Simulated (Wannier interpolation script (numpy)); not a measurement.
# The intrinsic spin Hall effect of NbTe₂

NbTe₂, trigonal, space group P3̄m1 (No. 164); a = 3.720 Å and c = 7.148 Å. The run is a PBE calculation with spin–orbit coupling in the unnamed code; Wannier functions (4 × 4 × 3 k-points) carry it to the 84 × 84 × 63 points of the sum, with Fermi occupations at 300 K. Here σ^z_xy means spin along z carried along x by a field along y, in units of (ħ/e) S/cm; papers that use ħ/2e print twice the number. Here x lies along a and z along c.

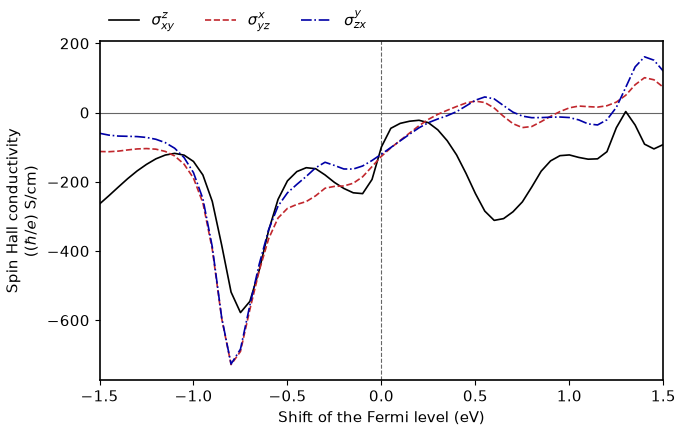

At the Fermi level the component σ^z_xy is −99 (ħ/e) S/cm. A shift by up to 0.1 eV either way takes it anywhere between −234 and −31 (ħ/e) S/cm. σ^z_xy lies farthest from zero at −0.75 eV, with −578 (ħ/e) S/cm. Other potentials or Wannier functions can move such values by a tenth or more. Small kinks in the curve can come from the finite mesh. The other components shown are σ^x_yz = −126 and σ^y_zx = −120 (ħ/e) S/cm at the Fermi level. The bands are held fixed while the Fermi level moves. Only the intrinsic part is computed, which comes from the bands of the perfect crystal; scattering at impurities adds to it in experiment. The structure is taken as given: this run doesn't tell whether it is the form that the compound takes at room conditions.

The run (Wannier interpolation script, sums over meshes up to 84×84×63, PBE, spin-orbit, NbTe2, 3 atoms, k-mesh 4×4×3, cutoff 890 eV) took 40 s on 4 threads of Arm Neoverse V1, shared host. The earlier runs whose files it reads are not counted.
